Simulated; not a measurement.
# The self-interstitial Cd_i (6-fold void) in CdSe (P6_3mc) at charge 0

How does the lattice of CdSe (P6_3mc) respond to Cd_i (6-fold void) at charge 0, and which states lie at the filling edge? The model is a cell of 72 host atoms with 1 Cd put in.

Main program and level: unnamed code; plane-wave PAW DFT, r2SCAN; relaxation and single points of a defect supercell.

## Step 1: Set-up

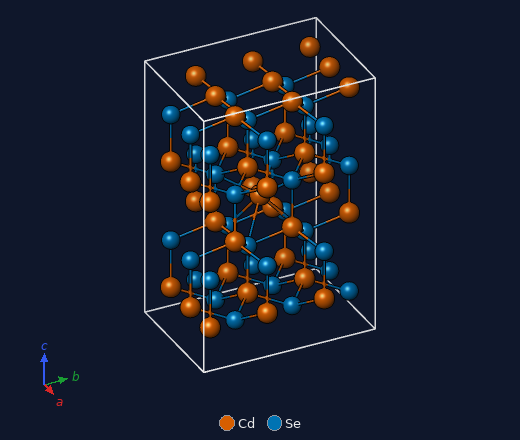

The cell as given, slightly off an axis (cadmium orange, selenium blue). Bonds to atoms that aren't drawn are left out.

The cell holds 73 atoms: 37 Cd and 36 Se. Its edges and angles: a = 13.023 Å, b = 13.023 Å, c = 14.159 Å, α = 90.0°, β = 90.0°, γ = 120.0°. It derives from CdSe (space group P6_3mc). Nearest the centre at fractional (0.667, 0.667, 0.344): Cd73 at 0.00 Å, Cd66 at 2.84 Å, Se68 at 2.84 Å, Cd42 at 2.84 Å, Se44 at 2.84 Å, Cd34 at 2.84 Å, Se36 at 2.84 Å, Se67 at 3.34 Å.

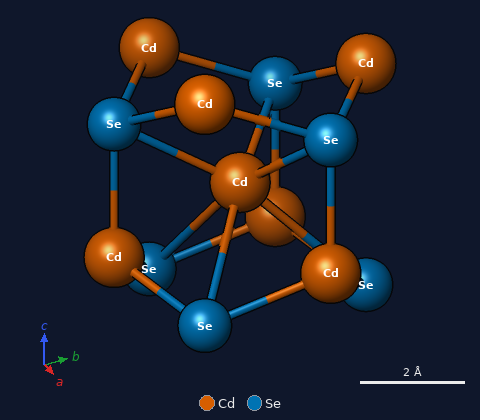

The atoms within 5 Å of the centre.

Screening for the image-charge correction: ε∞ = (8.02, 8.02, 8.09), ε0 = (11.43, 11.43, 12.09), computed on the host (DFPT, PBEsol, on the r2SCAN cell), and a cell off the functional's own equilibrium shifts the ionic part.

The cell's shortest repeat is 13.0 Å.

## Step 2: Geometry, r2SCAN

Each atom starts 0.05 Å or so off its site in a random direction: a symmetric start keeps its symmetry, and would miss off-centre moves and Jahn–Teller distortions. Forces are taken at one point at (¼, ¼, ¼).

q0.relax/input.yaml reads:

```yaml
crystal:
  lattice:
    - [13.02269516, 0.0, 0.0]
    - [-6.51134758, 11.27798483, 0.0]
    - [0.0, 0.0, 14.15932694]
  atoms:
    - { symbol: Cd, position: [0.11111111, 0.22222222, 2.861e-05] }
    - { symbol: Cd, position: [0.22222222, 0.11111111, 0.25002861] }
    - { symbol: Se, position: [0.11111111, 0.22222222, 0.18797139] }
    - { symbol: Se, position: [0.22222222, 0.11111111, 0.43797139] }
    - { symbol: Cd, position: [0.11111111, 0.22222222, 0.50002861] }
    - { symbol: Cd, position: [0.22222222, 0.11111111, 0.75002861] }
    - { symbol: Se, position: [0.11111111, 0.22222222, 0.68797139] }
    - { symbol: Se, position: [0.22222222, 0.11111111, 0.93797139] }
    - { symbol: Cd, position: [0.11111111, 0.55555556, 2.861e-05] }
    - { symbol: Cd, position: [0.22222222, 0.44444444, 0.25002861] }
    - { symbol: Se, position: [0.11111111, 0.55555556, 0.18797139] }
    - { symbol: Se, position: [0.22222222, 0.44444444, 0.43797139] }
    - { symbol: Cd, position: [0.11111111, 0.55555556, 0.50002861] }
    - { symbol: Cd, position: [0.22222222, 0.44444444, 0.75002861] }
    - { symbol: Se, position: [0.11111111, 0.55555556, 0.68797139] }
    - { symbol: Se, position: [0.22222222, 0.44444444, 0.93797139] }
    - { symbol: Cd, position: [0.11111111, 0.88888889, 2.861e-05] }
    - { symbol: Cd, position: [0.22222222, 0.77777778, 0.25002861] }
    - { symbol: Se, position: [0.11111111, 0.88888889, 0.18797139] }
    - { symbol: Se, position: [0.22222222, 0.77777778, 0.43797139] }
    - { symbol: Cd, position: [0.11111111, 0.88888889, 0.50002861] }
    - { symbol: Cd, position: [0.22222222, 0.77777778, 0.75002861] }
    - { symbol: Se, position: [0.11111111, 0.88888889, 0.68797139] }
    - { symbol: Se, position: [0.22222222, 0.77777778, 0.93797139] }
    - { symbol: Cd, position: [0.44444444, 0.22222222, 2.861e-05] }
    - { symbol: Cd, position: [0.55555556, 0.11111111, 0.25002861] }
    - { symbol: Se, position: [0.44444444, 0.22222222, 0.18797139] }
    - { symbol: Se, position: [0.55555556, 0.11111111, 0.43797139] }
    - { symbol: Cd, position: [0.44444444, 0.22222222, 0.50002861] }
    - { symbol: Cd, position: [0.55555556, 0.11111111, 0.75002861] }
    - { symbol: Se, position: [0.44444444, 0.22222222, 0.68797139] }
    - { symbol: Se, position: [0.55555556, 0.11111111, 0.93797139] }
    - { symbol: Cd, position: [0.44444444, 0.55555556, 2.861e-05] }
    - { symbol: Cd, position: [0.55555556, 0.44444444, 0.25002861] }
    - { symbol: Se, position: [0.44444444, 0.55555556, 0.18797139] }
    - { symbol: Se, position: [0.55555556, 0.44444444, 0.43797139] }
    - { symbol: Cd, position: [0.44444444, 0.55555556, 0.50002861] }
    - { symbol: Cd, position: [0.55555556, 0.44444444, 0.75002861] }
    - { symbol: Se, position: [0.44444444, 0.55555556, 0.68797139] }
    - { symbol: Se, position: [0.55555556, 0.44444444, 0.93797139] }
    - { symbol: Cd, position: [0.44444444, 0.88888889, 2.861e-05] }
    - { symbol: Cd, position: [0.55555556, 0.77777778, 0.25002861] }
    - { symbol: Se, position: [0.44444444, 0.88888889, 0.18797139] }
    - { symbol: Se, position: [0.55555556, 0.77777778, 0.43797139] }
    - { symbol: Cd, position: [0.44444444, 0.88888889, 0.50002861] }
    - { symbol: Cd, position: [0.55555556, 0.77777778, 0.75002861] }
    - { symbol: Se, position: [0.44444444, 0.88888889, 0.68797139] }
    - { symbol: Se, position: [0.55555556, 0.77777778, 0.93797139] }
    - { symbol: Cd, position: [0.77777778, 0.22222222, 2.861e-05] }
    - { symbol: Cd, position: [0.88888889, 0.11111111, 0.25002861] }
    - { symbol: Se, position: [0.77777778, 0.22222222, 0.18797139] }
    - { symbol: Se, position: [0.88888889, 0.11111111, 0.43797139] }
    - { symbol: Cd, position: [0.77777778, 0.22222222, 0.50002861] }
    - { symbol: Cd, position: [0.88888889, 0.11111111, 0.75002861] }
    - { symbol: Se, position: [0.77777778, 0.22222222, 0.68797139] }
    - { symbol: Se, position: [0.88888889, 0.11111111, 0.93797139] }
    - { symbol: Cd, position: [0.77777778, 0.55555556, 2.861e-05] }
    - { symbol: Cd, position: [0.88888889, 0.44444444, 0.25002861] }
    - { symbol: Se, position: [0.77777778, 0.55555556, 0.18797139] }
    - { symbol: Se, position: [0.88888889, 0.44444444, 0.43797139] }
    - { symbol: Cd, position: [0.77777778, 0.55555556, 0.50002861] }
    - { symbol: Cd, position: [0.88888889, 0.44444444, 0.75002861] }
    - { symbol: Se, position: [0.77777778, 0.55555556, 0.68797139] }
    - { symbol: Se, position: [0.88888889, 0.44444444, 0.93797139] }
    - { symbol: Cd, position: [0.77777778, 0.88888889, 2.861e-05] }
    - { symbol: Cd, position: [0.88888889, 0.77777778, 0.25002861] }
    - { symbol: Se, position: [0.77777778, 0.88888889, 0.18797139] }
    - { symbol: Se, position: [0.88888889, 0.77777778, 0.43797139] }
    - { symbol: Cd, position: [0.77777778, 0.88888889, 0.50002861] }
    - { symbol: Cd, position: [0.88888889, 0.77777778, 0.75002861] }
    - { symbol: Se, position: [0.77777778, 0.88888889, 0.68797139] }
    - { symbol: Se, position: [0.88888889, 0.77777778, 0.93797139] }
    - { symbol: Cd, position: [0.666667, 0.666667, 0.344] }
  host:
    repeats: [3, 3, 2]
    atoms:
      - { symbol: Cd, position: [0.33333333, 0.66666667, 5.722e-05] }
      - { symbol: Cd, position: [0.66666667, 0.33333333, 0.50005722] }
      - { symbol: Se, position: [0.33333333, 0.66666667, 0.37594278] }
      - { symbol: Se, position: [0.66666667, 0.33333333, 0.87594278] }
basis:
  ecutwfc: 500
  xc_grid: 2
hamiltonian:
  xc: r2scan
  pseudopotentials: { kind: paw, paw: { folder: soft_1 } }
kpoints:
  mp_grid: { grid: [1, 1, 1], shift: [0.25, 0.25, 0.25] }
scf:
  occupations: { method: fixed }
  max_iter: 100
output:
  forces: true
  charged_corrections:
    epsilon: [8.02, 8.02, 8.09]
    static_epsilon: [11.43, 11.43, 12.09]
    defect_position: [0.666667, 0.666667, 0.344]
relax:
  f_tol: 0.02
  max_steps: 80
  random_displacement: { amplitude: 0.05, seed: 2428 }
checkpoint:
  write: "../q0.relax.run"
  compress: false
  write_wavefunctions: true
  write_every: 100000
```

Run with:

```sh
dft run input.yaml --threads 32 --pin off --max-ram 56524MiB --backend cuda --events-out ev --progress --plain --runs-dir out --max-vram 78GiB
```

Log:

```text
Engine: dft, aarch64-unknown-linux-gnu
[...]
Pseudopotential: Cd, paw, valence charge 20, recommended cutoff 500 eV (meta_gga), soft_1/Cd.paw
Pseudopotential: Se, paw, valence charge 16, recommended cutoff 500 eV (meta_gga), soft_1/Se.paw
Functional definition: r2SCAN
[...]
Crystal: 73 atoms, lattice volume = 2079.577 Å³
Basis set: ecut = 500 eV, 52785 PW (Γ), exchange–correlation on 192×192×216 points (8 copies of the dense FFT grid, shifted against one another)
Bands: 790, of which v1, the nominal top of the filled ones, is band 658 counted from 1 (657 counted from 0)
[...]
k-points: 1
[...]
Functional: x = r2scan, c = r2scan; τ floored in thin density (d = 2e-4 eV/Å³)
[...]
SCF iter   2: F=—  HF=-503191.796049 eV  |F-HF|=—  |Δ(HF+E_count)|=    1.49e1  Δρ=2.02e-2  dr2=5.97e0  dr2_τ=5.13e-1  ethr=3.10e-3  ⟨swp⟩=3.0  Hψ=1179  notcnv=0  defer=129
[...]
SCF 1 converged in 9 iterations: F = -503191.077899 eV  dr2 = 8.32e-7
[...]
relax step   1: F+E_penalty+E_count = -503191.07789943 eV  Δ(F+E_penalty+E_count) = +0.000e0 eV  max|allowed force component| = 1.174e0 eV/Å  Δτ_max = 0.0000 Å  (9 SCF iters, dr2 threshold 1.00e-5 eV, [...]
[...]
SCF iter   2: F=—  HF=-503191.858817 eV  |F-HF|=—  |Δ(HF+E_count)|=    5.77e0  Δρ=4.00e-3  dr2=1.84e-1  dr2_τ=1.24e-2  ethr=1.09e-4  ⟨swp⟩=3.0  Hψ=1332  notcnv=0  defer=130
[...]
SCF iter   7: F=-503191.899383 eV  HF=-503191.899389 eV  |F-HF|=5.75e-6  |Δ(HF+E_count)|=   2.03e-5  Δρ=3.05e-5  dr2=2.21e-5  dr2_τ=4.36e-7  ethr=6.55e-9  ⟨swp⟩=2.0  Hψ=2115  notcnv=0
[...]
relax step   6: F+E_penalty+E_count = -503192.00224261 eV  Δ(F+E_penalty+E_count) = -2.079e-4 eV  max|allowed force component| = 1.786e-2 eV/Å  Δτ_max = 0.0162 Å  (8 SCF iters, accepted)
[...]
SCF 7 converged in 2 iterations: F = -503192.002243 eV  dr2 = 2.38e-9
[...]
SCF converged after 2 iterations
[...]
```

It took 13 s on 1 × NVIDIA GB200 with 32 threads of Arm Neoverse V2, shared host; peak memory 3.9 GiB; 31 s of CPU time.

Relaxation path:

| step | energy less that of the first step (eV) | largest force component (eV/Å) |
| --- | --- | --- |
| 1 | 0.0000 | 1.1741 |
| 2 | -0.8215 | 0.3434 |
| 3 | -0.9190 | 0.0558 |
| 4 | -0.9230 | 0.0420 |
| 5 | -0.9241 | 0.0232 |
| 6 | -0.9243 | 0.0179 |

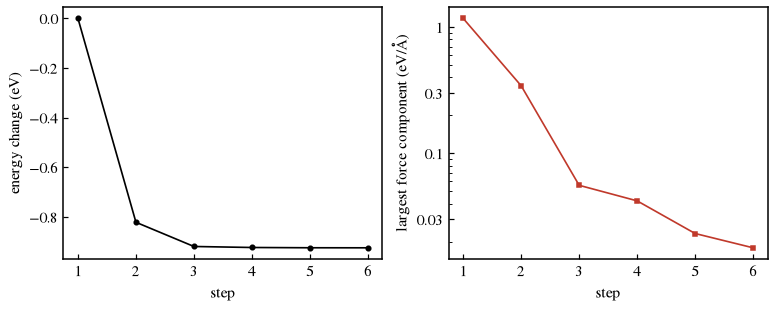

Energy and largest force along the relaxation.

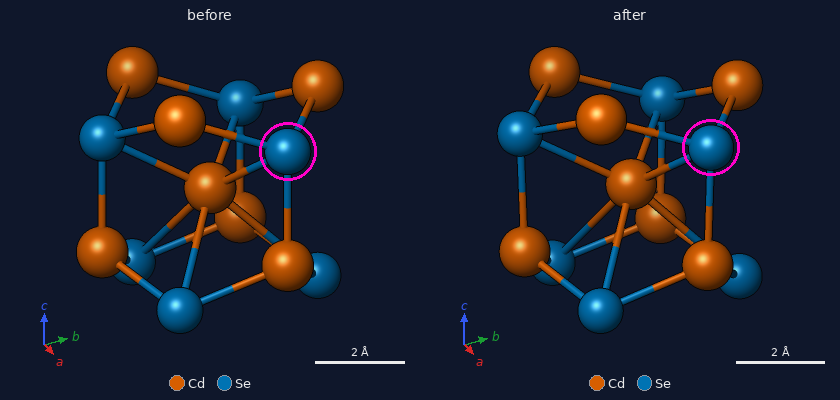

Before and after: the atoms that start within 5 Å of the centre. Se68, which moves most, is ringed if it is among them.

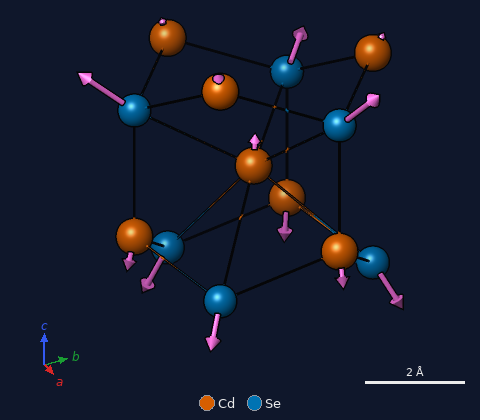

Displacements in the relaxation from the typed sites near the centre, exaggerated, the mean shift taken out; the longest in the cell stands for 0.16 Å.

The atoms that moved most (Å, from the sites as typed, ahead of the random displacement, the mean shift of all atoms taken out):

```csv
atom,dx,dy,dz,length
Se68,0.117,0.057,0.093,0.160
Se36,0.012,-0.126,0.094,0.158
Cd21,0.084,0.059,0.104,0.147
Cd29,-0.007,-0.101,0.099,0.142
Se44,-0.105,0.062,0.065,0.138
Cd45,-0.086,0.049,0.093,0.136
Se35,-0.059,-0.037,-0.107,0.128
Se67,-0.001,0.062,-0.101,0.118
```

The largest force component ends at 0.0179 eV/Å, within the tolerance of 0.02 eV/Å. The energy fell by 0.92 eV, counted from the randomly displaced start.

Neighbours of Cd73 at the end:

| atom | distance (Å) |
| --- | --- |
| Cd34 | 2.899 |
| Cd66 | 2.903 |
| Cd42 | 2.907 |
| Se44 | 2.949 |
| Se36 | 2.975 |
| Se68 | 2.977 |
| Cd69 | 3.329 |
| Cd37 | 3.330 |
| Cd61 | 3.350 |

## Step 3: Single point on the relaxed structure

The relaxed structure is kept and the sampling changed to a 2×2×2 shifted mesh. This run also reports how far each state near the gap is spread.

The sampling is now a 2×2×2 shifted mesh.

q0.point/input.yaml reads:

```yaml
crystal:
  checkpoint: "../q0.relax.run"
  host: checkpoint
basis:
  ecutwfc: 500
  xc_grid: 2
hamiltonian:
  xc: r2scan
  pseudopotentials: { kind: paw, paw: { folder: soft_1 } }
kpoints:
  mp_grid: { grid: [2, 2, 2], shift: [0.5, 0.5, 0.5] }
scf:
  occupations: { method: fermi_dirac, width: 0.01 }
  max_iter: 100
output:
  forces: true
  eigenvalues: true
  charged_corrections:
    epsilon: [8.02, 8.02, 8.09]
    static_epsilon: [11.43, 11.43, 12.09]
    defect_position: [0.666667, 0.666667, 0.344]
  eigenstates: { localisation: true }
  populations: true
  band_densities: [{ bands: [v1, v1] }, { bands: [c1, c1] }]
  write_density: true
  write_potential: true
  volumetric_format: npy
checkpoint:
  read: "../q0.relax.run"
  write: "../q0.point.run"
  compress: false
  write_wavefunctions: false
  write_every: 100000
```

Log:

```text
crystal.checkpoint: the structure is that of <dir>, a `relax` run, at its step 6: its result, under r2scan at a charge of 0 e; 73 atoms read, 0 with a starting moment; crystal.structure_sha256 for thi [...]
[...]
Crystal: 73 atoms, lattice volume = 2079.577 Å³
Basis set: ecut = 500 eV, 52785 PW (Γ), exchange–correlation on 192×192×216 points (8 copies of the dense FFT grid, shifted against one another)
Bands: 790, of which v1, the nominal top of the filled ones, is band 658 counted from 1 (657 counted from 0)
[...]
SCF iter   2: F=—  HF=-503191.138501 eV  |F-HF|=—  |Δ(HF+E_count)|=   8.68e-3  Δρ=4.26e-4  dr2=4.78e-3  dr2_τ=9.51e-5  ethr=2.09e-6  ⟨swp⟩=2.2  Hψ=4863  notcnv=0
[...]
SCF iter   6: F=—  HF=-503191.155232 eV  |F-HF|=—  |Δ(HF+E_count)|=   2.54e-6  Δρ=3.84e-6  dr2=4.12e-7  dr2_τ=1.13e-8  ethr=4.09e-10  ⟨swp⟩=2.0  Hψ=5212  notcnv=0
SCF iter   7: F=-503191.155232 eV  HF=-503191.155232 eV  |F-HF|=3.18e-8  |Δ(HF+E_count)|=   1.66e-7  Δρ=1.74e-6  dr2=6.01e-8  dr2_τ=2.64e-9  ethr=7.60e-12  ⟨swp⟩=11.2  Hψ=31223  notcnv=0
SCF 1 converged in 7 iterations: F = -503191.155232 eV  dr2 = 6.01e-8
[...]
SCF converged after 7 iterations
[...]
--- Löwdin populations: 73 sites ---
[...]
spilling = 0.005010 (of n_electrons = 1316.000000)
--- Band densities, each state counted as filled ---
[...]
```

Run time: 12 s. Hardware: 1 × NVIDIA GB200 with 32 threads; peak memory 6.1 GiB.

Under r2SCAN at a 2×2×2 shifted mesh the largest force component on this structure is 0.12 eV/Å, so it isn't at rest in these settings.

States next to the filling edge at the first k-point, on the run's own zero (eigenstates.tsv). The participation number counts the atoms that a state is spread over, of 73; bands count from 0.

```csv
spin,band,energy (eV),occupation,participation,largest share on,share
both,652,6.385,2.00,45.8,Se51,0.04
both,653,6.411,2.00,47.4,Se64,0.03
both,654,6.423,2.00,49.6,Se48,0.04
both,655,6.563,2.00,51.2,Se3,0.03
both,656,6.607,2.00,50.4,Se16,0.03
both,657,8.194,2.00,8.8,Cd73,0.30
both,658,9.196,0.00,70.1,Cd73,0.03
both,659,9.637,0.00,56.4,Cd45,0.04
both,660,9.717,0.00,56.1,Cd37,0.04
both,661,9.925,0.00,47.9,Cd69,0.05
both,662,9.959,0.00,42.2,Cd34,0.08
```

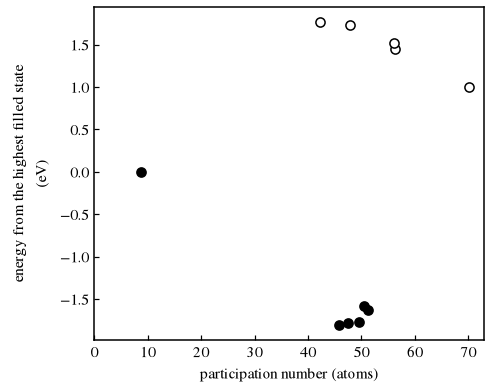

States next to the filling edge at the first k-point: energy against spread. Filled marks are occupied, open marks empty.

Under r2SCAN at the first k-point of a 2×2×2 shifted mesh, the highest filled state is spread over 9 of 73 atoms, and the lowest empty one, 1.00 eV above it, is spread over 70 of 73 atoms.

From the caveats of place-levels on the r2SCAN run of this state at a 2×2×2 shifted mesh, each cut to its opening words:

- charge 0: a band-filling correction moves a carrier to the host's band edge, which changes its energy by -0.063 eV
- charge 0: its displacements don't fall off away from the defect: farther atoms stand 0.045 Å off the host's places

## Step 4: Outcome

```
charge                                                                 : 0
total moment                                                           : none, the run has no spin polarisation
energy gained in the first finished relaxation of this state as set up : 0.92 eV, from the start as set up
largest displacement from the places given at the start                : 0.16 Å
neighbours of Cd73                                                     : Cd 2.90, Cd 2.90, Cd 2.91, Se 2.95, Se 2.97, Se 2.98 Å
highest filled state at the first k-point                              : spread over 9 of 73 atoms
lowest empty state at the first k-point                                : 1.00 eV above it, spread over 70 of 73 atoms
```

At charge 0 the cell relaxes by 0.92 eV from its start (a figure that depends in part on that start) in its first finished relaxation; after the last one (r2SCAN) atoms stand up to 0.16 Å from the places given at the start; at the first k-point the highest filled state is spread over 9 of 73 atoms and the lowest empty one lies 1.00 eV above it. place-levels (r2SCAN) holds charge 0 at 0 μB (lowest) and 2 μB (0.66 eV over the lowest), and puts (+1/0) at 1.32 eV (with band filling) (no change of the lowest state) and (0/−1) at 1.10 eV (with band filling) (no change of the lowest state) above the valence top, with a gap of 1.10 eV. The energy fell by 0.924 eV from the randomly displaced start; against the sites as typed, Se68 ends farthest off, by 0.16 Å, once the mean shift is taken out. Under r2SCAN at a 2×2×2 shifted mesh, the place-levels run that reads this state adds a band-filling term of -0.06 eV, which it does where it finds carriers beyond a band edge of the host. What this leaves open: r2SCAN makes the gap too small and tends to spread out bound carriers; spin–orbit coupling, which can matter with heavy atoms, is left out; force components of up to 0.12 eV/Å remain in a run at the final settings.

[Logs are printed without paths, hosts, clocks, repeated set-up lines and the standing remarks that a program may print on its own settings, such as how far it seeks lower states.]

[Hosts, paths, dates, database ids (printed as entryN), source tags and the programs' standing remarks are cut or masked in the printed files.]

[A defect's name tells the site on which it was built; relaxed atoms can leave that site.]

[For some hosts the program warned that the k-mesh of the response run may be too coarse for force constants and the static dielectric constant; such warnings are not shown here.]
